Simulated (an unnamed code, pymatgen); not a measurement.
# Lattice constants of TiSe: measured and computed

TiSe, hexagonal, space group P6₃/mmc (No. 194), with a = 3.559 Å and c = 6.220 Å, as measured (Crystal Structures 1, 85 (1963)). The cell and the atoms were relaxed at zero pressure with eight functionals in the unnamed code.

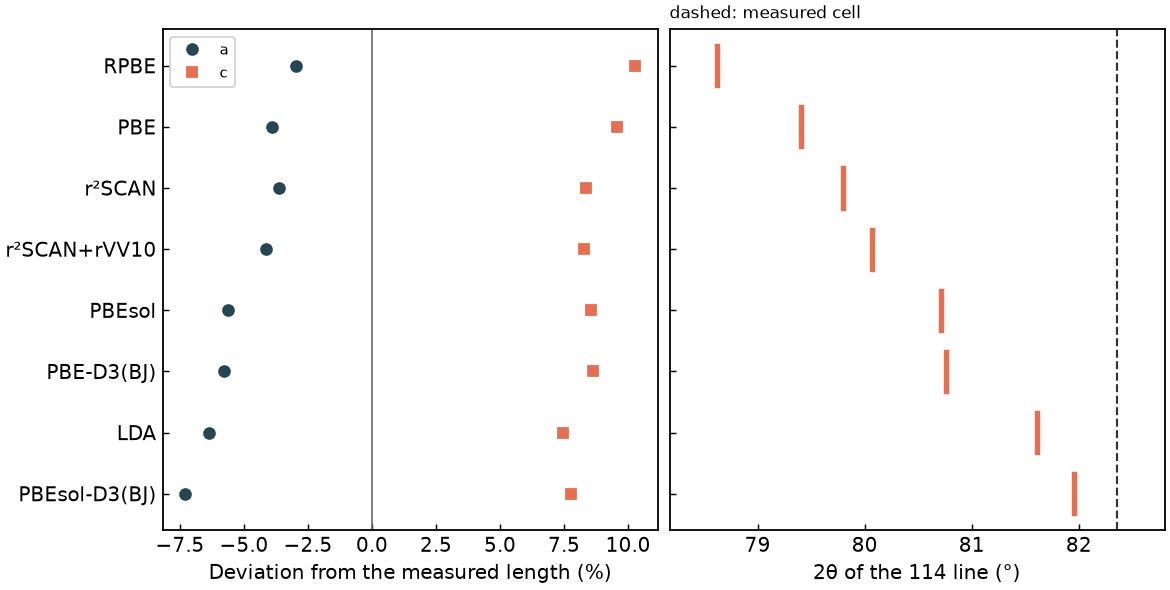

r²SCAN+rVV10 comes closest to the measured volume (−0.5 %); PBEsol-D3(BJ) gives the smallest cell (−7.4 %) and RPBE the largest (+3.9 %). LDA, PBEsol and PBE follow in their usual order: LDA binds most strongly, PBE least. The dispersion correction in PBE-D3(BJ) makes the cell's volume 4.7 % smaller than with PBE alone. Measured against experiment, every functional gives a larger c/a, by 12.4 % or more. That can be an error that they share or lie with the measured cell, its temperature for one. In a powder pattern that matters: with Cu Kα radiation (1.5418 Å) the (114) line stands at 82.35° for the measured cell and between 78.62° and 81.96° for the computed ones. The computed cells leave out thermal expansion and zero-point motion, which usually make a real cell slightly larger; the temperature of the measurement isn't recorded.

```
   functional  a (Å)  c (Å)  volume (%)
     measured  3.559  6.220            
PBEsol-D3(BJ)  3.299  6.702        −7.4
          LDA  3.332  6.683        −5.8
   PBE-D3(BJ)  3.353  6.757        −3.6
       PBEsol  3.359  6.751        −3.3
 r²SCAN+rVV10  3.412  6.736        −0.5
       r²SCAN  3.430  6.739        +0.6
          PBE  3.420  6.814        +1.1
         RPBE  3.454  6.860        +3.9
```

Wall times of the underlying runs (TiSe), all on 4 threads of Arm Neoverse N1, shared host:

| program | run | level | atoms | k-mesh | cutoff | wall time |
| --- | --- | --- | --- | --- | --- | --- |
| pymatgen | X-ray powder pattern | – | – | – | – | 2.8 s |
| unnamed code | cell relaxation | PBEsol | 4 | 9×9×5 | 420 eV | 22 s |
| unnamed code | cell relaxation | PBE | 4 | 9×9×5 | 420 eV | 18 s |
| unnamed code | cell relaxation | LDA | 4 | 9×9×5 | 420 eV | 20 s |
| unnamed code | cell relaxation | PBE-D3(BJ) | 4 | 9×9×5 | 420 eV | 19 s |
| unnamed code | cell relaxation | RPBE | 4 | 9×9×5 | 420 eV | 18 s |
| unnamed code | cell relaxation | r2SCAN | 4 | 9×9×5 | 500 eV | 30 s |
| unnamed code | cell relaxation | r2SCAN+rVV10 | 4 | 9×9×5 | 500 eV | 43 s |
| unnamed code | cell relaxation | PBEsol-D3(BJ) | 4 | 9×9×5 | 420 eV | 19 s |
